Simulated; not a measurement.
# Sr2CuO3: magnetic states

Aim: for Sr2CuO3, compare magnetic states.

Method: DFT PBEsol+U, scalar-relativistic, plane waves, PAW.

### Step 1. Starting point

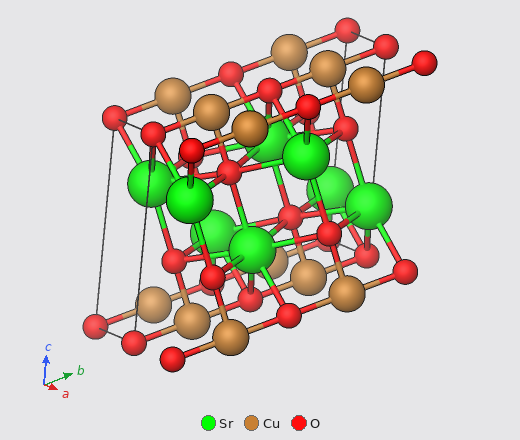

Start, viewed slightly off an axis; strontium green, copper orange, oxygen red. 2×1×1 cells are drawn. Atoms on the faces are drawn again on the opposite ones.

As a file:

```xyz
12
Lattice="3.4990 0.0000 0.0000 0.0000 7.8280 0.0000 1.7495 1.9570 6.3545" Properties=species:S:1:pos:R:3 pbc="T T T"
Sr    1.7495    3.9140    1.8758
Sr    1.7495    7.8280    1.8758
Sr    3.4990    1.9570    4.4787
Sr    3.4990    5.8710    4.4787
Cu    0.0000    1.9570    0.0000
Cu    0.0000    5.8710    0.0000
O     1.7495    3.9140    4.3973
O     1.7495    7.8280    4.3973
O     3.4990    1.9570    1.9572
O     3.4990    5.8710    1.9572
O     0.0000    0.0000    0.0000
O     0.0000    3.9140    0.0000
```

The structure rests on an entry of the Crystallography Open Database; cell or positions may have been set otherwise for this series.

### Step 2. Single point: Sr2CuO3, moments +−

The input, input.yaml:

```yaml
crystal:
  lattice:
    - [3.499, 0.0, 0.0]
    - [0.0, 7.828, 0.0]
    - [1.7495, 1.957, 6.3545]
  atoms:
    - { symbol: Sr, position: [0.3524, 0.4262, 0.2952] }
    - { symbol: Sr, position: [0.3524, 0.9262, 0.2952] }
    - { symbol: Sr, position: [0.6476, 0.0738, 0.7048] }
    - { symbol: Sr, position: [0.6476, 0.5738, 0.7048] }
    - { symbol: Cu, position: [0.0, 0.25, 0.0], spin: 1.0 }
    - { symbol: Cu, position: [0.0, 0.75, 0.0], spin: -1.0 }
    - { symbol: O, position: [0.154, 0.327, 0.692] }
    - { symbol: O, position: [0.154, 0.827, 0.692] }
    - { symbol: O, position: [0.846, 0.173, 0.308] }
    - { symbol: O, position: [0.846, 0.673, 0.308] }
    - { symbol: O, position: [0.0, 0.0, 0.0] }
    - { symbol: O, position: [0.0, 0.5, 0.0] }
magnetization:
  spin_polarized: true
scf:
  occupations: { method: gaussian, width: 0.02 }
output:
  forces: true
  stress: true
  populations: true
  write_density: true
  write_potential: true
  elf: true
  volumetric_format: npy
hamiltonian:
  hubbard:
    sites: [{ species: Cu, l: d, u_eff: 8.0 }]
    projectors: ortho-atomic
  xc: pbesol
kpoints:
  mp_grid: { grid: [8, 4, 4] }
```

Launch:

```console
> dft run input.yaml --threads 2 --pin off --max-ram 6144MiB --backend cpu --events-out ev --progress --plain --runs-dir out
```

The program printed:

```text
Warning: crystal.symmetry: narrowed to the stabiliser of the k-point mesh — unitary ops 4 → 2, anti-unitary 4 → 2; excluded 4 operations that carry a point of the 8×4×4 mesh (shift [0, 0, 0]) off the mesh (the run samples exactly the mesh kpoints.mp_grid names, as under crystal.symmetry.detect: false, and its converged state has the mesh's symmetry, not the crystal's; ε∞, the Born charges and the force constants of a linear response (`dielectric:` by the response, `phonons.method: dfpt`) are averaged over those of the crystal's operations that the state keeps within a tolerance, where `mesh_tensors`, `unaveraged_element` or `gamma_mean_max_change_ev_ang2` stands beside them; a row that `dielectric.field_direction` solves alone is averaged likewise, with nothing beside; a Γ-centred mesh of equal divisions is mapped onto itself by every operation and keeps the whole group, as does a half-shifted one under kpoints.further_shifts: images)
Warning: RAYON_NUM_THREADS=2 ignored (pool sized by the plan → 2); use --threads N
Engine: dft, aarch64-unknown-linux-gnu
Pseudopotentials: kind: paw
Pseudopotential: Sr, paw, valence charge 10, recommended cutoff 420 eV (normal), Sr.paw
Pseudopotential: Cu, paw, valence charge 19, recommended cutoff 420 eV (normal), Cu.paw
Pseudopotential: O, paw, valence charge 6, recommended cutoff 420 eV (normal), O.paw
Functional definition: PBEsol
  exchange = pbesol_x
  correlation = pbesol_c
Crystal: 12 atoms, lattice volume = 174.051 Å³
Basis set: ecut = 420 eV, 3407 PW (Γ), exchange–correlation on 48×108×96 points (8 copies of the dense FFT grid, shifted against one another)
Bands: 70, of which v1, the nominal top of the filled ones, is band 57 counted from 1 (56 counted from 0)
Symmetry: 2 space group operations
k-points: 68 of 128
Non-local potential: Sr, projectors of the file, l = 0: 3, l = 1: 2, l = 2: 2
Non-local potential: Cu, projectors of the file, l = 0: 3, l = 1: 2, l = 2: 3, l = 3: 1
Non-local potential: O, projectors of the file, l = 0: 2, l = 1: 2, l = 2: 1
PAW form: soft (Blöchl's): semilocal exchange-correlation on the pseudo side does not see the compensation charge
PAW frozen core: Sr, regenerated for the run's functional, and the local potential with it (the file was generated under x = pbe(κ = 0.804, μ = 0.2195149727645171), c = pbe(β = 0.06672455060314922))
PAW frozen core: Cu, regenerated for the run's functional, and the local potential with it (the file was generated under x = pbe(κ = 0.804, μ = 0.2195149727645171), c = pbe(β = 0.06672455060314922))
PAW frozen core: O, regenerated for the run's functional, and the local potential with it (the file was generated under x = pbe(κ = 0.804, μ = 0.2195149727645171), c = pbe(β = 0.06672455060314922))
PAW one-centre angular grid: Sr, 110 points (default); XC on 64 Gauss nodes
PAW one-centre angular grid: Cu, 590 points (default); XC on 64 Gauss nodes
PAW one-centre angular grid: O, 110 points (default); XC on 64 Gauss nodes
Initial density: superposition of atomic densities (chi_scale 0.1, normalization cell, long waves kept (reshape's long-wave potential 0.08 eV rms))
Starting moments: Σ|m| = 2 μB on 2 of 12 sites
Initial wavefunctions: pseudopotential atomic-orbital guess
Functional: x = pbesol(κ = 0.804, μ = 0.12345679012345678), c = pbesol(β = 0.046)
SCF iter   1: F=—  HF=-30522.828399 eV  |F-HF|=—  |Δ(HF+E_count)|=         —  Δρ=5.97e-2 (↑5.97e-2 ↓5.97e-2)  dr2=1.98e1  dr2_m=1.51e0  M=0.000 μB ∫|m|=1.116 μB  β_m=0.30  ethr=3.10e-3  ⟨swp⟩=8.2  Hψ=22922  notcnv=0  defer=61
preconditioner: auto → Resta (q_TF=auto, 2.543 Å⁻¹)  ε∞=5.3  [insulator: Δε(μ)=0.413 eV  Ē_g=12.920 eV  σ=0.020 eV  W_gap=1.00  n_scr=50 (ndim 8)  ℏωp=26.7 eV  f_vac=0.000  D(μ)=0.00/eV (n_scr^D=0)  ε∞_Penn≈5.3]
spin=Collinear: Resta preconditioning applied to the charge; magnetization (m = ρ↑ − ρ↓) channel mixes plain (no charge-response kernel on spin).
SCF iter   2: F=—  HF=-30519.926672 eV  |F-HF|=—  |Δ(HF+E_count)|=    2.90e0  Δρ=3.12e-2 (↑3.12e-2 ↓3.12e-2)  dr2=4.64e0  dr2_m=8.46e-1  M=0.000 μB ∫|m|=1.118 μB  β_m=0.30  ethr=3.10e-3  ⟨swp⟩=3.0  Hψ=8264  notcnv=0  defer=420
SCF iter   3: F=—  HF=-30519.212898 eV  |F-HF|=—  |Δ(HF+E_count)|=   7.14e-1  Δρ=1.89e-2 (↑1.89e-2 ↓1.89e-2)  dr2=1.68e0  dr2_m=3.49e-1  M=0.000 μB ∫|m|=1.211 μB  β_m=0.30  ethr=3.10e-3  ⟨swp⟩=3.3  Hψ=6367  notcnv=0  defer=418
SCF iter   4: F=—  HF=-30518.906083 eV  |F-HF|=—  |Δ(HF+E_count)|=   3.07e-1  Δρ=1.45e-2 (↑1.45e-2 ↓1.45e-2)  dr2=2.13e-1  dr2_m=2.65e-1  M=0.000 μB ∫|m|=1.158 μB  β_m=0.30  ethr=1.47e-3  ⟨swp⟩=3.2  Hψ=9695  notcnv=0  defer=458
SCF iter   5: F=—  HF=-30518.931185 eV  |F-HF|=—  |Δ(HF+E_count)|=   2.51e-2  Δρ=9.58e-3 (↑9.58e-3 ↓9.58e-3)  dr2=7.72e-2  dr2_m=1.23e-1  M=0.000 μB ∫|m|=1.187 μB  β_m=0.30  ethr=1.87e-4  ⟨swp⟩=3.0  Hψ=7972  notcnv=0  defer=467
SCF iter   6: F=—  HF=-30518.974253 eV  |F-HF|=—  |Δ(HF+E_count)|=   4.31e-2  Δρ=5.81e-3 (↑5.81e-3 ↓5.81e-3)  dr2=5.76e-3  dr2_m=5.23e-2  M=0.000 μB ∫|m|=1.219 μB  β_m=0.30  ethr=6.77e-5  ⟨swp⟩=3.0  Hψ=6923  notcnv=0  defer=467
SCF iter   7: F=—  HF=-30518.993044 eV  |F-HF|=—  |Δ(HF+E_count)|=   1.88e-2  Δρ=3.73e-3 (↑3.73e-3 ↓3.73e-3)  dr2=1.81e-3  dr2_m=2.15e-2  M=0.000 μB ∫|m|=1.248 μB  β_m=1.00  ethr=5.06e-6  ⟨swp⟩=2.1  Hψ=7705  notcnv=0  defer=467
SCF iter   8: F=—  HF=-30519.005751 eV  |F-HF|=—  |Δ(HF+E_count)|=   1.27e-2  Δρ=8.83e-4 (↑8.83e-4 ↓8.83e-4)  dr2=1.03e-3  dr2_m=8.22e-4  M=0.000 μB ∫|m|=1.297 μB  β_m=1.00  ethr=1.59e-6  ⟨swp⟩=2.0  Hψ=9633  notcnv=0  defer=467
SCF iter   9: F=—  HF=-30519.015794 eV  |F-HF|=—  |Δ(HF+E_count)|=   1.00e-2  Δρ=8.47e-4 (↑8.47e-4 ↓8.47e-4)  dr2=1.86e-3  dr2_m=5.84e-4  M=0.000 μB ∫|m|=1.324 μB  β_m=1.00  ethr=9.02e-7  ⟨swp⟩=2.0  Hψ=8237  notcnv=0  defer=467
SCF iter  10: F=—  HF=-30519.022144 eV  |F-HF|=—  |Δ(HF+E_count)|=   6.35e-3  Δρ=5.25e-4 (↑5.25e-4 ↓5.25e-4)  dr2=6.62e-4  dr2_m=2.73e-4  M=0.000 μB ∫|m|=1.342 μB  β_m=1.00  ethr=9.02e-7  ⟨swp⟩=2.0  Hψ=8300  notcnv=0  defer=467
[... 6 lines left out ...]
Mixer restart at iter 16: flushing history
spin-set hold released at iteration 16 (site moments' squared step at or under half its running peak, from the soft ceiling on): the magnetisation degrees of freedom join the quasi-Newton model from the next iteration; the mixer history was flushed
SCF iter  17: F=—  HF=-30519.040839 eV  |F-HF|=—  |Δ(HF+E_count)|=   7.65e-4  Δρ=5.17e-4 (↑5.17e-4 ↓5.17e-4)  dr2=1.71e-3  dr2_m=8.07e-6  M=0.000 μB ∫|m|=1.439 μB  β_m=0.37  ethr=5.81e-7  ⟨swp⟩=2.2  Hψ=8593  notcnv=0  defer=467
SCF iter  18: F=—  HF=-30519.041684 eV  |F-HF|=—  |Δ(HF+E_count)|=   8.45e-4  Δρ=6.96e-4 (↑6.96e-4 ↓6.96e-4)  dr2=2.43e-3  dr2_m=2.05e-4  M=0.000 μB ∫|m|=1.451 μB  β_m=0.29  ethr=5.81e-7  ⟨swp⟩=2.0  Hψ=8332  notcnv=0  defer=467
SCF iter  19: F=—  HF=-30519.042154 eV  |F-HF|=—  |Δ(HF+E_count)|=   4.70e-4  Δρ=3.80e-4 (↑3.80e-4 ↓3.80e-4)  dr2=2.30e-4  dr2_m=1.81e-4  M=0.000 μB ∫|m|=1.460 μB  β_m=0.67  ethr=5.81e-7  ⟨swp⟩=2.0  Hψ=8411  notcnv=0  defer=467
SCF iter  20: F=—  HF=-30519.042509 eV  |F-HF|=—  |Δ(HF+E_count)|=   3.54e-4  Δρ=1.70e-4 (↑1.70e-4 ↓1.70e-4)  dr2=7.00e-5  dr2_m=2.43e-5  M=0.000 μB ∫|m|=1.477 μB  β_m=0.63  ethr=2.02e-7  ⟨swp⟩=2.0  Hψ=8940  notcnv=0  defer=467
SCF iter  21: F=—  HF=-30519.042498 eV  |F-HF|=—  |Δ(HF+E_count)|=   1.06e-5  Δρ=1.76e-5 (↑1.76e-5 ↓1.76e-5)  dr2=1.32e-6  dr2_m=1.97e-7  M=0.000 μB ∫|m|=1.478 μB  β_m=0.75  ethr=6.14e-8  ⟨swp⟩=2.0  Hψ=8485  notcnv=0  defer=467
SCF iter  22: F=—  HF=-30519.042500 eV  |F-HF|=—  |Δ(HF+E_count)|=   1.44e-6  Δρ=1.36e-5 (↑1.36e-5 ↓1.36e-5)  dr2=5.51e-7  dr2_m=9.75e-8  M=0.000 μB ∫|m|=1.479 μB  β_m=0.87  ethr=1.16e-9  ⟨swp⟩=2.0  Hψ=8166  notcnv=0  defer=467
SCF iter  23: F=—  HF=-30519.042500 eV  |F-HF|=—  |Δ(HF+E_count)|=   4.54e-7  Δρ=8.85e-6 (↑8.85e-6 ↓8.85e-6)  dr2=3.28e-7  dr2_m=1.92e-8  M=0.000 μB ∫|m|=1.479 μB  β_m=0.94  ethr=4.83e-10  ⟨swp⟩=2.2  Hψ=7877  notcnv=0  defer=467
SCF iter  24: F=—  HF=-30519.042500 eV  |F-HF|=—  |Δ(HF+E_count)|=   1.08e-8  Δρ=5.71e-6 (↑5.71e-6 ↓5.71e-6)  dr2=1.82e-7  dr2_m=6.24e-10  M=0.000 μB ∫|m|=1.479 μB  β_m=0.78  ethr=2.88e-10  ⟨swp⟩=2.0  Hψ=7344  notcnv=0  defer=467
SCF iter  25: F=-30519.042500 eV  HF=-30519.042500 eV  |F-HF|=2.58e-10  |Δ(HF+E_count)|=   3.65e-8  Δρ=1.10e-6 (↑1.10e-6 ↓1.10e-6)  dr2=3.53e-9  dr2_m=7.64e-10  M=0.000 μB ∫|m|=1.479 μB  ethr=8.77e-11  ⟨swp⟩=18.6  Hψ=40920  notcnv=0
SCF 1 converged in 25 iterations: F = -30519.042500 eV  dr2 = 3.53e-9
SCF converged after 25 iterations
Magnetization: 0.0000 μB (57.0000 up, 57.0000 down)
Absolute magnetization: 1.4614 μB (∫|ρ↑−ρ↓|, with the PAW one-centre terms)
Spin contamination: 0.6326 ħ² per cell (⟨S²⟩ above its minimum at these occupations)
Per-site moments (μB) at R_I (Å): [(0.0028597917146399973, 1.04010456), (-0.00285979171464001, 1.04010456), (0.002859791714639943, 1.04010456), (-0.0028597917146399574, 1.04010456), (0.426284169146337, 0.8072625), (-0.42628416914633693, 0.8072624999999999), (0.07388566024666902, 0.807339225), (-0.07388566024666902, 0.807339225), (0.07388566024666872, 0.8073392249999999), (-0.07388566024666868, 0.8073392249999999), (-5.581600764984994e-17, 0.8072624999999999), (3.4011447136562975e-17, 0.8072625)]
Free energy (F): -30519.042500 eV
Harris-Foulkes:  -30519.042500 eV  (|F-HF|=2.58e-10)
Internal energy: -30519.042500 eV  (E = F + TS)
E sigma→0 (E₀):  -30519.042500 eV
Fermi energy:    9.763986 eV
--- Per-component energies (eV) ---
  E_band       = -1208.023684
  E_kinetic    = 2631.474049
  E_local      = -16190.400336  (includes V_loc(G=0)·N_el)
  E_nonlocal   = 1892.115258
  E_hartree    = 6626.003803
  E_xc         = -1306.693826
  E_vxc        = -1444.381930  (∫ρ·V_xc dr)
  E_hubbard    = 2.617584  (on-site DFT+U / exact-exchange correction)
  E_vhub       = -70.782844  (the Hubbard potential's part of the band-sum identity)
  E_paw        = -14743.535711  (= ΣΔE_a)
  E_vpaw       = -1278.064397  (= ΣTr[D̂ρ^β])
  E_aug_tail   = 0.015240  (compensation charges beyond the density's cutoff)
  E_ewald      = -9431.800082
  E_core_change = 1.161521  (= ΣΔE_core)
  E_smearing   = -0.000000  (= −TS)
  E_closure    = -0.000000  (closes the sum)
  Σ components = -30519.042500   (vs F -30519.042500, Δ=0.00e0)
--- Forces (eV/Å), atoms counted from 1 ---
  atom   1  Sr     0.00001038     0.00034401    -0.13236167
  atom   2  Sr     0.00001038     0.00034401    -0.13236167
  atom   3  Sr    -0.00001038    -0.00034401     0.13236167
  atom   4  Sr    -0.00001038    -0.00034401     0.13236167
  atom   5  Cu     0.00000000     0.00000000     0.00000000
  atom   6  Cu     0.00000000     0.00000000     0.00000000
  atom   7  O     -0.00000072     0.00052847    -0.34370581
  atom   8  O     -0.00000072     0.00052847    -0.34370581
  atom   9  O      0.00000072    -0.00052847     0.34370581
  atom  10  O      0.00000072    -0.00052847     0.34370581
  atom  11  O      0.00000000     0.00000000    -0.00000000
  atom  12  O     -0.00000000    -0.00000000     0.00000000
  max |Σ_I F_I| component: 1.80e-21 eV/Å
--- Stress (GPa, compression-positive) ---
       -1.978210       0.000001       0.000079
        0.000001      -0.732831      -0.000118
        0.000079      -0.000118      -1.448283
  P = ⅓ Tr σ = -1.3864 GPa (-13.864 kbar)
--- Band table (eV; the first three rows and the last of 136) ---
  k-point 0 ↑: bands = ["-102.2056", "-101.6370", "-59.9314", "-59.9100", "-59.3508", "-59.2253", "-59.1902", "-59.1245", "-23.5477", "-23.4840", "-23.4722", "-23.4485", "-8.3202", "-8.1165", "-8.0249", "-7.6640", "-7.3377", "-7.0698", "-5.6562", "-5.5496", "-5.4704", "-5.3617", "-5.2797", "-5.2569", "-5.2258", "-5.2000", "-5.0870", "-5.0842", "-4.6268", "-4.4933", "2.3444", "2.8268", "3.2861", "3.3279", "3.4352", "3.4643", "3.7637", "3.8020", "3.8159", "4.5076", "5.5500", "5.7620", "6.2126", "6.5995", "6.9270", "7.0584", "7.1744", "7.4947", "7.8618", "7.9110", "8.1240", "8.1367", "8.2672", "8.2914", "8.4624", "8.4712", "8.6366", "10.6745", "11.5838", "13.1729", "13.8759", "14.4775", "14.8384", "15.1600", "15.2883", "15.6091", "15.6403", "16.1149", "16.4587", "16.6939"]
  k-point 1 ↑: bands = ["-102.2056", "-101.6370", "-59.9314", "-59.9100", "-59.3508", "-59.2253", "-59.1902", "-59.1245", "-23.5387", "-23.4840", "-23.4721", "-23.4575", "-8.3692", "-8.1885", "-7.8629", "-7.7638", "-7.2933", "-6.9580", "-5.6645", "-5.5369", "-5.4611", "-5.4469", "-5.3833", "-5.2797", "-5.2341", "-5.2258", "-5.0945", "-4.9572", "-4.5870", "-4.5327", "2.3383", "2.8326", "3.3051", "3.3281", "3.4291", "3.4625", "3.7607", "3.8020", "3.8259", "4.4981", "5.5067", "5.7808", "6.3839", "6.5901", "6.9097", "7.1221", "7.1907", "7.4827", "7.6961", "7.9626", "7.9651", "8.0817", "8.1894", "8.2476", "8.4626", "8.5437", "8.6365", "10.6338", "12.1025", "12.9990", "14.4059", "14.4064", "14.9766", "15.0361", "15.1742", "15.1888", "15.4149", "15.8873", "16.6023", "16.9095"]
  k-point 2 ↑: bands = ["-102.2056", "-101.6370", "-59.9314", "-59.9100", "-59.3508", "-59.2253", "-59.1902", "-59.1245", "-23.5272", "-23.4838", "-23.4728", "-23.4687", "-8.4190", "-8.1166", "-8.0285", "-7.6644", "-7.1766", "-6.9335", "-5.6721", "-5.5712", "-5.5495", "-5.4525", "-5.3997", "-5.2797", "-5.2259", "-5.2165", "-5.0842", "-4.9400", "-4.6301", "-4.4933", "2.3324", "2.8266", "3.3279", "3.3284", "3.4242", "3.4610", "3.7577", "3.8021", "3.8403", "4.5013", "5.4889", "5.7993", "6.5209", "6.6402", "6.9268", "7.0592", "7.2036", "7.4942", "7.5011", "7.8610", "7.9114", "8.1243", "8.1352", "8.2283", "8.4535", "8.5791", "8.6371", "10.6651", "12.3115", "13.8371", "13.8795", "14.4782", "14.8384", "14.9559", "15.1598", "15.2586", "15.2888", "15.6399", "16.4587", "16.9060"]
  k-point 67 ↓: bands = ["-102.2057", "-101.6369", "-59.9314", "-59.9100", "-59.3516", "-59.2253", "-59.1902", "-59.1254", "-23.4282", "-23.4281", "-23.4122", "-23.4122", "-8.3882", "-8.3545", "-7.5595", "-7.4721", "-7.2382", "-7.0164", "-5.7550", "-5.7536", "-5.6231", "-5.6221", "-5.6006", "-5.5965", "-5.4615", "-5.4448", "-5.1675", "-5.1278", "-5.0260", "-4.9994", "2.6657", "3.0705", "3.2061", "3.2685", "3.2713", "3.4549", "3.5375", "3.5748", "3.7551", "5.2087", "5.6862", "5.9911", "6.3479", "6.3840", "6.8338", "6.8611", "7.3584", "7.3781", "7.5224", "7.5824", "7.6735", "7.7275", "7.8341", "7.9054", "8.2191", "8.2758", "9.1211", "10.5260", "12.2442", "12.2860", "14.6482", "14.6695", "15.1311", "15.1399", "16.6650", "16.7072", "17.0308", "17.0447", "17.5969", "17.5978"]
Occupation matrices written to <dir>
--- Löwdin populations: 12 sites ---
  site symbol       q [e]    m [muB]
     0     Sr      8.3369     0.0026
     1     Sr      8.3369    -0.0026
     2     Sr      8.3369     0.0026
     3     Sr      8.3369    -0.0026
     4     Cu     18.1204     0.3717
     5     Cu     18.1204    -0.3717
     6      O      7.1860     0.0969
     7      O      7.1860    -0.0969
     8      O      7.1860     0.0969
     9      O      7.1860    -0.0969
    10      O      7.1129     0.0000
    11      O      7.1129     0.0000
  spilling = 0.012648 (of n_electrons = 114.000000)
```

It took 92 s on 2 threads of Arm Neoverse V1, shared host; peak memory 1.5 GiB.

By site:

```
atom  moment in the atom's sphere (μB)  Löwdin electrons
 Sr1                              0.00              8.34
 Sr2                              0.00              8.34
 Sr3                              0.00              8.34
 Sr4                              0.00              8.34
 Cu5                              0.43             18.12
 Cu6                             -0.43             18.12
  O7                              0.07              7.19
  O8                             -0.07              7.19
  O9                              0.07              7.19
 O10                             -0.07              7.19
 O11                              0.00              7.11
 O12                              0.00              7.11
```

The Löwdin counts miss 1.44 of the 114 electrons, which the atomic orbitals do not span, so they are no charges.

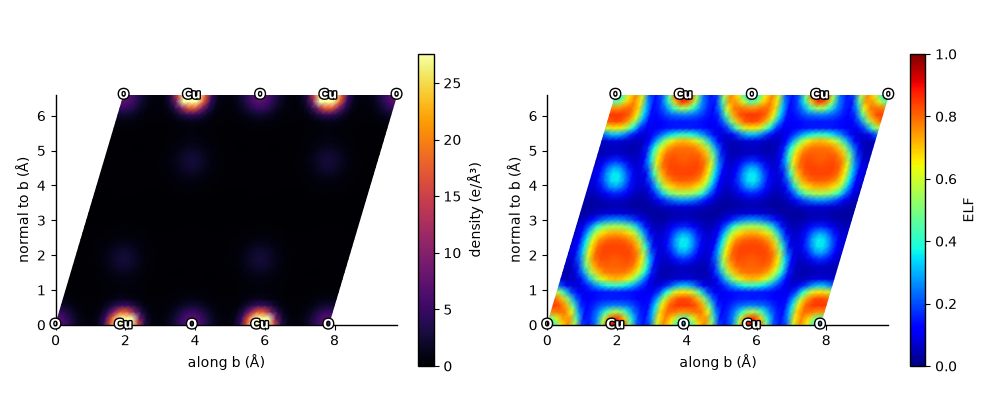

Density (left) and ELF (right) in a lattice plane of the grid's cell (edges 7.83 and 6.88 Å, at 0.000 of the third edge), which holds Cu and O. Only atoms in the plane are labelled; the density scale stops at 27.56 e/Å³. Both are smooth fields of the valence electrons: close to the nuclei they are not physical.

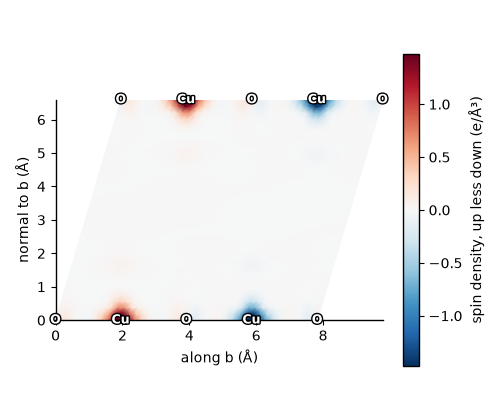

Spin density in a lattice plane of the grid's cell (edges 7.83 and 6.88 Å, at 0.000 of the third edge), which holds Cu and O.

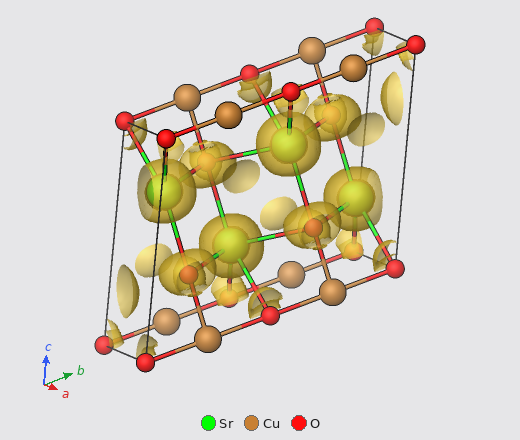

Surface of ELF = 0.79, drawn in one cell.

The highest ELF values outside the cores: 0.86 in the shell around O, 0.6 Å from O; 0.85 beside O, off the lines to its neighbours, 0.6 Å from O.

(Continued in part 2 of 2.)
